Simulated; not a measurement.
# Run report: BaTiO3, single-point calculation

System: BaTiO3 (P4mm, 5 atoms in the cell).
Method: DFT r2SCAN, scalar-relativistic, plane waves, PAW, spin-polarised.

The structure derives from an entry of the Crystallography Open Database. Figures and captions count atoms from 1; the log counts them from 0 in places.

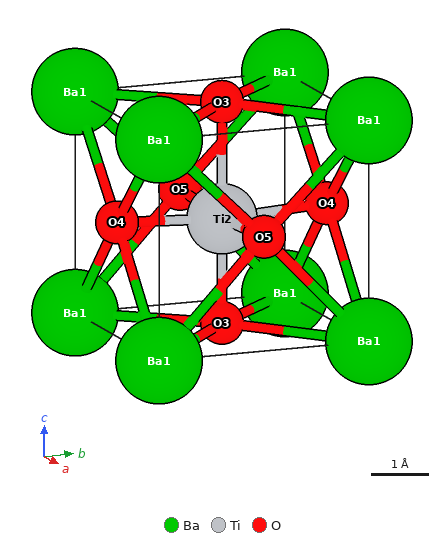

*The input geometry (ball-and-stick view of the cell of the calculation, seen slightly off an axis; atoms are numbered from 1 in the order of the input). An atom can appear more than once, as a periodic image.*

Key numbers

- outcome: converged
- space group (tolerance 0.01 Å): P4mm (99)
- electrons treated: 40
- free energy: −10183.7973 eV
- Fermi energy: 11.082 eV
- gap on the k-point mesh: 2.18 eV
- net moment of the cell: 0.00 μB
- integrated absolute moment: 0.00 μB
- pressure: −0.76 GPa
- largest force (length of the vector): 0.420 eV/Å
- hardware: 2 threads of Arm Neoverse V2, 24 GiB of memory available, shared host
- wall time: 15 s (CPU time 30 s)
- peak memory: 0.47 GiB

Notes

The electronic state found may not be the lowest one. Warnings of the run: some starting moments were not kept; the state was not tested for a lower one.

Input file
```yaml
crystal:
  lattice:
    - [3.9998, 0.0, 0.0]
    - [0.0, 3.9998, 0.0]
    - [0.0, 0.0, 4.018]
  atoms:
    - { symbol: Ba, position: [0.0, 0.0, 0.0] }
    - { symbol: Ti, position: [0.5, 0.5, 0.49], spin: 1.0 }
    - { symbol: O, position: [0.5, 0.5, 0.019] }
    - { symbol: O, position: [0.5, 0.0, 0.517] }
    - { symbol: O, position: [0.0, 0.5, 0.517] }
basis:
  ecutwfc: 500
kpoints:
  mp_grid: { grid: [4, 4, 4] }
hamiltonian:
  xc: r2scan
scf:
  occupations: { method: gaussian, width: 0.1 }
  lower_state_search: "off"
output:
  forces: true
  stress: true
  eigenvalues: true
  populations: true
magnetization:
  spin_polarized: true
```

Launch command:
```bash
dft run input.yaml --threads 2 --pin off --max-ram 5120MiB --backend cpu --events-out ev --progress --plain --runs-dir out
```

What the program printed
```
Engine: dft, aarch64-unknown-linux-gnu
Pseudopotentials: kind: paw
Pseudopotential: Ba, paw, valence charge 10, recommended cutoff 500 eV (meta_gga), Ba.paw
Pseudopotential: Ti, paw, valence charge 12, recommended cutoff 500 eV (meta_gga), Ti.paw
Pseudopotential: O, paw, valence charge 6, recommended cutoff 500 eV (meta_gga), O.paw
Functional definition: r2SCAN
  parameter k0 = 0.174
  parameter k1 = 0.065
  parameter a1 = 4.9479
  exchange = r2scan_x(k0 = k0, k1 = k1, a1 = a1)
  correlation = r2scan_c
Crystal: 5 atoms, lattice volume = 64.282 Å³
Basis set: ecut = 500 eV, 1647 PW (Γ), exchange–correlation on 120×120×120 points (64 copies of the dense FFT grid, shifted against one another)
Bands: 26, of which v1, the nominal top of the filled ones, is band 20 counted from 1 (19 counted from 0)
Symmetry: 8 space group operations
Space group: P4mm (ITA 99), of the structure as read, at distance tolerance 4.0e-5 Å
Magnetic group: BNS 99.163 (UNI 823), of the structure as read, at distance tolerance 4.0e-5 Å
k-points: 18 of 64 (time reversal used)
Non-local potential: Ba, projectors of the file, l = 0: 3, l = 1: 2, l = 2: 2, l = 3: 2
Non-local potential: Ti, projectors of the file, l = 0: 3, l = 1: 2, l = 2: 3, l = 3: 1
Non-local potential: O, projectors of the file, l = 0: 2, l = 1: 2, l = 2: 1
PAW form: soft (Blöchl's): semilocal exchange-correlation on the pseudo side does not see the compensation charge
PAW frozen core: Ba, regenerated for the run's functional (the file was generated under x = pbe(κ = 0.804, μ = 0.2195149727645171), c = pbe(β = 0.06672455060314922))
PAW frozen core: Ti, regenerated for the run's functional (the file was generated under x = pbe(κ = 0.804, μ = 0.2195149727645171), c = pbe(β = 0.06672455060314922))
PAW frozen core: O, regenerated for the run's functional (the file was generated under x = pbe(κ = 0.804, μ = 0.2195149727645171), c = pbe(β = 0.06672455060314922))
PAW one-centre angular grid: Ba, 302 points (default); XC on 160 Gauss nodes
PAW one-centre angular grid: Ti, 590 points (default); XC on 160 Gauss nodes
PAW one-centre angular grid: O, 302 points (default); XC on 160 Gauss nodes
Initial density: superposition of atomic densities (chi_scale 0.1, normalization cell, long waves kept (reshape's long-wave potential 0.00 eV rms))
Starting moments: Σ|m| = 1 μB on 1 of 5 sites
Initial wavefunctions: pseudopotential atomic-orbital guess
Functional: x = r2scan, c = r2scan; τ floored in thin density (d = 2e-4 eV/Å³)
SCF iter   1: F=-10182.608355 eV  HF=-10183.492579 eV  |F-HF|=8.84e-1  |Δ(HF+E_count)|=         —  Δρ=5.30e-2 (↑5.30e-2 ↓2.65e-2)  dr2=2.43e0  dr2_τ=8.21e-2  dr2_m=5.75e-1  M=0.000 μB ∫|m|=0.234 μB  β_m=0.30  ethr=3.10e-3  ⟨swp⟩=6.8  Hψ=4986  notcnv=0
preconditioner: auto → Resta (q_TF=auto, 2.521 Å⁻¹)  ε∞=4.9  [insulator: Δε(μ)=2.654 eV  Ē_g=12.888 eV  σ=0.100 eV  W_gap=1.00  n_scr=18 (ndim 8)  ℏωp=25.4 eV  f_vac=0.000  D(μ)=0.00/eV (n_scr^D=0)  ε∞_Penn≈4.9]
spin=Collinear: Resta preconditioning applied to the charge; magnetization (m = ρ↑ − ρ↓) channel mixes plain (no charge-response kernel on spin).
SCF iter   2: F=-10183.434403 eV  HF=-10183.682435 eV  |F-HF|=2.48e-1  |Δ(HF+E_count)|=   1.90e-1  Δρ=3.40e-2 (↑3.40e-2 ↓2.26e-2)  dr2=9.26e-1  dr2_τ=1.42e-2  dr2_m=2.86e-1  M=0.000 μB ∫|m|=0.234 μB  β_m=0.30  ethr=3.10e-3  ⟨swp⟩=3.0  Hψ=1850  notcnv=0  defer=68  κ⁻¹=1.0e0(r=1)
SCF iter   3: F=-10183.727863 eV  HF=-10183.722563 eV  |F-HF|=5.30e-3  |Δ(HF+E_count)|=   4.01e-2  Δρ=2.07e-2 (↑1.57e-2 ↓2.07e-2)  dr2=1.76e-1  dr2_τ=8.08e-3  dr2_m=1.43e-1  M=0.000 μB ∫|m|=0.223 μB  β_m=0.30  ethr=2.31e-3  ⟨swp⟩=3.0  Hψ=1693  notcnv=0  defer=68  κ⁻¹=1.0e-2(r=2)
SCF iter   4: F=-10183.646553 eV  HF=-10183.794987 eV  |F-HF|=1.48e-1  |Δ(HF+E_count)|=   7.24e-2  Δρ=1.83e-2 (↑1.83e-2 ↓1.04e-2)  dr2=2.08e-1  dr2_τ=5.63e-3  dr2_m=8.55e-2  M=0.000 μB ∫|m|=0.160 μB  β_m=0.30  ethr=4.40e-4  ⟨swp⟩=2.3  Hψ=2054  notcnv=0  defer=67  κ⁻¹=8.5e-4(r=3)
SCF iter   5: F=-10183.769660 eV  HF=-10183.778484 eV  |F-HF|=8.82e-3  |Δ(HF+E_count)|=   1.65e-2  Δρ=1.08e-2 (↑1.08e-2 ↓8.43e-3)  dr2=3.97e-2  dr2_τ=1.40e-3  dr2_m=4.58e-2  M=0.000 μB ∫|m|=0.139 μB  β_m=0.30  ethr=4.40e-4  ⟨swp⟩=2.2  Hψ=1453  notcnv=0  defer=64  κ⁻¹=5.8e-4(r=4)
SCF iter   6: F=-10183.793936 eV  HF=-10183.783317 eV  |F-HF|=1.06e-2  |Δ(HF+E_count)|=   4.83e-3  Δρ=6.89e-3 (↑6.33e-3 ↓6.89e-3)  dr2=8.83e-4  dr2_τ=6.99e-4  dr2_m=2.55e-2  M=0.000 μB ∫|m|=0.117 μB  β_m=0.30  ethr=9.93e-5  ⟨swp⟩=2.3  Hψ=1645  notcnv=0  defer=63  κ⁻¹=7.1e-6(r=5)
SCF iter   7: F=-10183.795182 eV  HF=-10183.789451 eV  |F-HF|=5.73e-3  |Δ(HF+E_count)|=   6.13e-3  Δρ=5.19e-3 (↑5.19e-3 ↓4.86e-3)  dr2=2.99e-4  dr2_τ=2.64e-4  dr2_m=1.48e-2  M=0.000 μB ∫|m|=0.096 μB  β_m=0.30  ethr=2.21e-6  ⟨swp⟩=2.0  Hψ=1665  notcnv=0  defer=63
Mixer restart at iter 7: flushing history
spin-set hold released at iteration 7 (site moments contracting): the magnetisation degrees of freedom join the quasi-Newton model from the next iteration; the mixer history was flushed
SCF iter   8: F=-10183.795949 eV  HF=-10183.792505 eV  |F-HF|=3.44e-3  |Δ(HF+E_count)|=   3.05e-3  Δρ=3.95e-3 (↑3.95e-3 ↓3.70e-3)  dr2=9.10e-5  dr2_τ=1.50e-4  dr2_m=8.60e-3  M=0.000 μB ∫|m|=0.079 μB  β_m=0.30  ethr=7.46e-7  ⟨swp⟩=2.0  Hψ=1599  notcnv=0  defer=63  κ⁻¹=1.0e0(r=1)
SCF iter   9: F=-10183.797119 eV  HF=-10183.796989 eV  |F-HF|=1.29e-4  |Δ(HF+E_count)|=   4.48e-3  Δρ=8.22e-4 (↑8.22e-4 ↓6.71e-4)  dr2=4.16e-5  dr2_τ=8.09e-6  dr2_m=3.16e-4  M=0.000 μB ∫|m|=0.027 μB  β_m=0.30  ethr=2.27e-7  ⟨swp⟩=3.0  Hψ=1751  notcnv=0  defer=63  κ⁻¹=3.1e-3(r=2)
SCF iter  10: F=-10183.797199 eV  HF=-10183.797126 eV  |F-HF|=7.29e-5  |Δ(HF+E_count)|=   1.37e-4  Δρ=5.44e-4 (↑5.44e-4 ↓4.71e-4)  dr2=6.98e-6  dr2_τ=3.51e-6  dr2_m=1.50e-4  M=0.000 μB ∫|m|=0.019 μB  β_m=0.30  ethr=1.04e-7  ⟨swp⟩=2.1  Hψ=1446  notcnv=0  defer=63  κ⁻¹=2.0e-3(r=3)
SCF iter  11: F=-10183.797247 eV  HF=-10183.797241 eV  |F-HF|=6.01e-6  |Δ(HF+E_count)|=   1.15e-4  Δρ=2.23e-4 (↑1.30e-4 ↓2.23e-4)  dr2=5.06e-6  dr2_τ=6.03e-7  dr2_m=1.77e-5  M=0.000 μB ∫|m|=0.007 μB  β_m=0.30  ethr=1.75e-8  ⟨swp⟩=2.9  Hψ=1780  notcnv=0  defer=63  κ⁻¹=4.1e-4(r=4)
SCF iter  12: F=-10183.797255 eV  HF=-10183.797254 eV  |F-HF|=8.77e-7  |Δ(HF+E_count)|=   1.32e-5  Δρ=8.39e-5 (↑3.97e-5 ↓8.39e-5)  dr2=1.15e-6  dr2_τ=9.64e-8  dr2_m=2.11e-6  M=0.000 μB ∫|m|=0.002 μB  β_m=0.30  ethr=1.26e-8  ⟨swp⟩=2.2  Hψ=1517  notcnv=0  defer=63  κ⁻¹=1.8e-4(r=5)
SCF iter  13: F=-10183.797257 eV  HF=-10183.797256 eV  |F-HF|=3.79e-7  |Δ(HF+E_count)|=   2.08e-6  Δρ=1.76e-5 (↑1.76e-5 ↓1.70e-5)  dr2=1.05e-8  dr2_τ=5.29e-9  dr2_m=1.74e-7  M=0.000 μB ∫|m|=0.001 μB  β_m=0.30  ethr=2.50e-10  ⟨swp⟩=9.4  Hψ=5113  notcnv=0  κ⁻¹=3.2e-6(r=6)
iter 14 did not close the SCF: its close was put off for a magnetic moment that had not settled (scf_convergence_deferred on its scf_iter line)
SCF iter  14: F=-10183.797257 eV  HF=-10183.797257 eV  |F-HF|=3.28e-8  |Δ(HF+E_count)|=   4.25e-7  Δρ=5.77e-6 (↑5.77e-6 ↓5.31e-6)  dr2=3.65e-9  dr2_τ=6.37e-10  dr2_m=1.72e-8  M=0.000 μB ∫|m|=0.000 μB  β_m=0.30  ethr=2.64e-11  ⟨swp⟩=4.9  Hψ=3605  notcnv=0  κ⁻¹=5.4e-7(r=7)
iter 15 did not close the SCF: its close was put off for a magnetic moment that had not settled (scf_convergence_deferred on its scf_iter line)
SCF iter  15: F=-10183.797257 eV  HF=-10183.797257 eV  |F-HF|=2.10e-9  |Δ(HF+E_count)|=   4.14e-8  Δρ=1.58e-6 (↑1.50e-6 ↓1.58e-6)  dr2=2.00e-10  dr2_τ=6.31e-11  dr2_m=1.34e-9  M=0.000 μB ∫|m|=0.000 μB  β_m=0.30  ethr=9.13e-12  ⟨swp⟩=1.4  Hψ=3098  notcnv=0  κ⁻¹=7.1e-8(r=8)
iter 16 did not close the SCF: its close was put off for a magnetic moment that had not settled (scf_convergence_deferred on its scf_iter line)
SCF iter  16: F=-10183.797257 eV  HF=-10183.797257 eV  |F-HF|=9.77e-10  |Δ(HF+E_count)|=   1.66e-9  Δρ=1.06e-6 (↑1.01e-6 ↓1.06e-6)  dr2=1.52e-11  dr2_τ=2.37e-11  dr2_m=6.20e-10  M=0.000 μB ∫|m|=0.000 μB  β_m=0.30  ethr=1.00e-12  ⟨swp⟩=1.0  Hψ=2583  notcnv=0  κ⁻¹=2.3e-8(r=8)
iter 17 did not close the SCF: its close was put off for a magnetic moment that had not settled (scf_convergence_deferred on its scf_iter line)
SCF iter  17: F=-10183.797257 eV  HF=-10183.797257 eV  |F-HF|=1.07e-10  |Δ(HF+E_count)|=   1.12e-9  Δρ=3.81e-7 (↑3.59e-7 ↓3.81e-7)  dr2=7.24e-12  dr2_τ=3.37e-12  dr2_m=7.85e-11  M=0.000 μB ∫|m|=0.000 μB  β_m=0.30  ethr=1.00e-12  ⟨swp⟩=1.0  Hψ=2657  notcnv=0  κ⁻¹=4.0e-7(r=8)
SCF iter  18: F=-10183.797257 eV  HF=-10183.797257 eV  |F-HF|=7.28e-12  |Δ(HF+E_count)|=  1.42e-10  Δρ=7.79e-8 (↑7.29e-8 ↓7.79e-8)  dr2=4.09e-13  dr2_τ=1.52e-13  dr2_m=3.11e-12  M=0.000 μB ∫|m|=0.000 μB  ethr=1.00e-12  ⟨swp⟩=1.0  Hψ=2594  notcnv=0
WARN: the starting moments were not kept: the SCF closed with an absolute magnetisation of 1.8e-6 μB, where they sum to 1 μB in size (1 site). That is at most 0.1 of that sum. Measured as dr2_m measures the in/out step, that magnetisation stands 8.8e-13 eV from none, at or under the dr2_threshold of 1.0e-7 eV: it is no larger than a step whose dr2_m would equal this threshold. The system may hold no moment; this SCF shows only that its start led to no more than that. To try another start: raise the starting moments (crystal.atoms[].spin, magnetization.per_species, magnetization.initial_magnetization, or on a non-collinear deck that types none of these the spinor_matrix: blocks that start its atoms; where the total moment is fixed, keep their sum and leave initial_magnetization as it is; typed ones take the place of any that the run laid by itself, positive ones on a crystal's lanthanoids without a Hubbard term where scf.initial_density.shell_occupations: [] is typed) or, if the notice of its spin-set hold's release reads "site moments contracting" or "site moments show no strong build", lengthen the hold (scf.mixing.spin_hold: { on: { confirm: 4 } }). Each may lead to a state that holds a moment. A second SCF, from the converged charge density, with the starting moments and any scf.initial_density.shell_occupations laid on it anew, would have followed, and was not run: the deck does not ask for one (magnetization.retry_lost_moments is false, the default). To let it run, set magnetization.retry_lost_moments: true and run the deck again, where that key's refused combinations let it; where memory then withholds it, that run's warning says so.
SCF 1 converged in 18 iterations: F = -10183.797257 eV  dr2 = 4.09e-13
  greatest PAW one-centre occupation: 0.999 electrons in one spin orbital (limit 2), on the Ti atom at site 1 (counted from 0), in its partial waves of l = 0
```

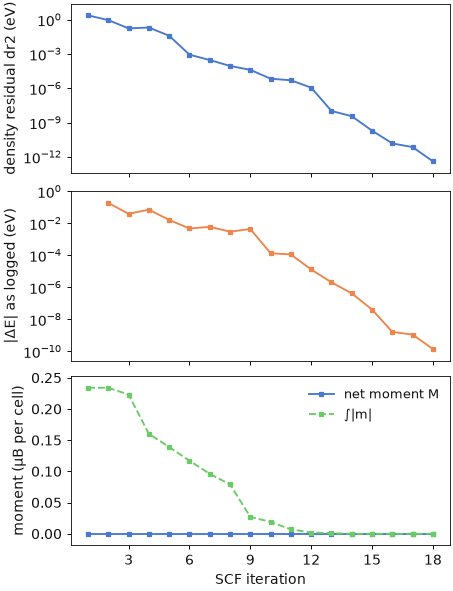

*Convergence of the self-consistent field: density residual dr2, size of the energy change and magnetic moment against the SCF iteration.*

The residual falls almost steadily, with no more than small rises. The net moment stays at 0.0 μB per cell, and ∫|m| falls to zero.

```
this state was not tested for a lower state beside it, because the mixer in use, unlike msr1, does not test its closes by its own steps (another_mixer; see scf.mixing.algorithm and scf.lower_state_search)
SCF converged after 18 iterations
Magnetization: 0.0000 μB (20.0000 up, 20.0000 down)
Absolute magnetization: 0.0000 μB (∫|ρ↑−ρ↓|, with the PAW one-centre terms)
Spin contamination: 0.0000 ħ² per cell (⟨S²⟩ above its minimum at these occupations)
Per-site moments (μB) at R_I (Å): [(1.8612988299452672e-8, 1.1495282801186049), (2.828662481236593e-7, 0.7806471749999999), (-5.280323869623885e-7, 0.7806471749999999), (5.947227089896977e-8, 0.8261716191048251), (5.947227096378771e-8, 0.8261716191048251)]
Free energy (F): -10183.797257 eV
Harris-Foulkes:  -10183.797257 eV  (|F-HF|=7.28e-12)
Internal energy: -10183.797257 eV  (E = F + TS)
E sigma→0 (E₀):  -10183.797257 eV
Fermi energy:    11.082127 eV
--- Per-component energies (eV) ---
  E_band       = -175.294206
  E_kinetic    = 973.526098
  E_local      = -2099.718184  (includes V_loc(G=0)·N_el)
  E_nonlocal   = 199.407818
  E_hartree    = 819.836858
  E_xc         = -475.313749
  E_vxc        = -604.217525  (∫ρ·V_xc dr)
  E_paw        = -6784.882361  (= ΣΔE_a)
  E_vpaw       = -320.722529  (= ΣTr[D̂ρ^β])
  E_aug_tail   = 0.003065  (compensation charges beyond the density's cutoff)
  E_vtau       = 36.753340  (kinetic-family band-sum trace: ∫τ·v_τ [+ j·A + Jᵃ·Aᵃ] dr)
  E_ewald      = -2816.377938
  E_core_change = -0.278864  (= ΣΔE_core)
  E_smearing   = -0.000000  (= −TS)
  E_closure    = -0.000000  (closes the sum)
  Σ components = -10183.797257   (vs F -10183.797257, Δ=0.00e0)
--- Forces (eV/Å), atoms counted from 1 ---
  atom   1  Ba     0.00000000     0.00000000     0.05341005
  atom   2  Ti    -0.00000000     0.00000000    -0.24683036
  atom   3  O      0.00000000     0.00000000     0.41954391
  atom   4  O     -0.00000000     0.00000000    -0.11309617
  atom   5  O     -0.00000000    -0.00000000    -0.11309617
  max |Σ_I F_I| component: 6.87e-5 eV/Å
--- Stress (GPa, compression-positive) ---
       -1.067433       0.000000       0.000000
        0.000000      -1.067433       0.000000
        0.000000       0.000000      -0.155116
  P = ⅓ Tr σ = -0.7633 GPa (-7.633 kbar)
--- Band table (eV; the first three rows and the last of 36) ---
  k-point 0 ↑: bands = ["-48.8428", "-24.0159", "-23.9823", "-23.9823", "-15.3537", "-7.8604", "-7.2597", "-7.2008", "-0.1314", "-0.1314", "-0.1289", "7.6233", "7.6398", "7.6398", "8.7204", "8.7204", "8.8066", "9.7124", "9.7373", "9.7373", "12.1708", "12.3742", "12.3742", "14.2959", "14.4003", "15.6355"]
  k-point 1 ↑: bands = ["-48.8423", "-24.0431", "-23.9813", "-23.9813", "-15.2904", "-7.9139", "-7.1862", "-7.1771", "-0.0490", "-0.0490", "0.0742", "6.7190", "7.4654", "7.4654", "8.2928", "8.2928", "8.4216", "8.7518", "9.5023", "9.5023", "12.2296", "13.1869", "13.1869", "14.2953", "15.5889", "16.5961"]
  k-point 2 ↑: bands = ["-48.8419", "-24.0700", "-23.9803", "-23.9803", "-15.2251", "-8.0615", "-7.1715", "-6.9780", "0.0376", "0.0376", "0.2756", "5.8644", "7.2006", "7.2006", "8.0629", "8.0629", "8.0912", "8.1031", "9.3013", "9.3013", "12.2905", "13.9017", "13.9017", "14.2963", "16.4217", "17.6620"]
  k-point 17 ↓: bands = ["-48.8401", "-24.0641", "-24.0330", "-24.0330", "-15.0708", "-7.0520", "-6.9623", "-6.9623", "-0.8471", "-0.8471", "-0.8230", "5.4562", "6.0655", "6.0978", "7.5843", "7.5843", "7.6144", "9.9070", "9.9070", "9.9934", "14.5286", "14.5286", "14.5317", "17.2631", "17.4743", "17.4743"]
--- Löwdin populations: 5 sites ---
  site symbol       q [e]    m [muB]
     0     Ba      8.2162     0.0000
     1     Ti     10.6889     0.0000
     2      O      6.9036    -0.0000
     3      O      6.9250    -0.0000
     4      O      6.9250    -0.0000
  spilling = 0.008530 (of n_electrons = 40.000000)
```

File populations.tsv
```
# site	symbol	l	j	q_up	q_dn
# orbitals = lowdin
# n_electrons = 40.000000
# spilling = 0.008530
0	Ba	0_5S	-	0.962588	0.962588
0	Ba	0_6S	-	0.169920	0.169920
0	Ba	1_5P	-	2.975604	2.975604
1	Ti	0_3S	-	0.954517	0.954517
1	Ti	0_4S	-	0.242989	0.242989
1	Ti	1_3P	-	2.993371	2.993371
1	Ti	2_3D	-	1.153565	1.153564
2	O	0_2S	-	0.901397	0.901397
2	O	1_2P	-	2.550409	2.550409
3	O	0_2S	-	0.901333	0.901333
3	O	1_2P	-	2.561188	2.561188
4	O	0_2S	-	0.901333	0.901333
4	O	1_2P	-	2.561188	2.561188
```

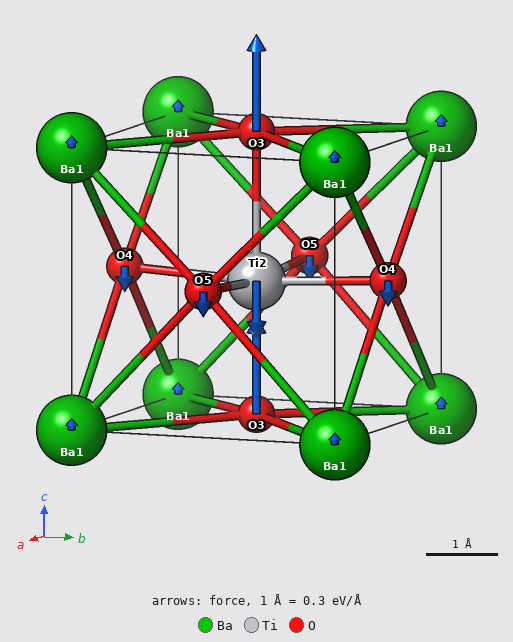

*Forces on the atoms as blue arrows (ball-and-stick view of the cell of the calculation, seen slightly off an axis; atoms are numbered from 1 in the order of the input).*

The largest act on O3 (0.42 eV/Å); Ti2 (0.25 eV/Å). The geometry is not a stationary point of this energy.

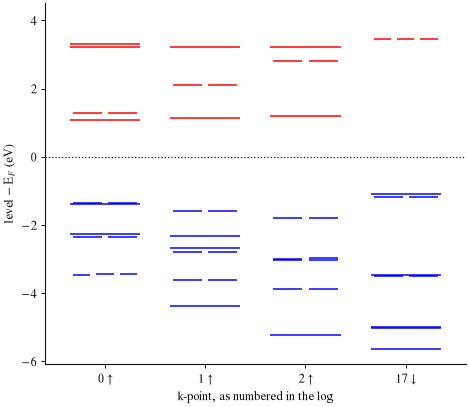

*Kohn–Sham levels near the Fermi level (dotted) at the few k-points that the log prints; levels within 0.02 eV of each other stand side by side.*

Among these points the highest filled and lowest empty levels are 2.18 eV apart, which is the gap on the mesh.
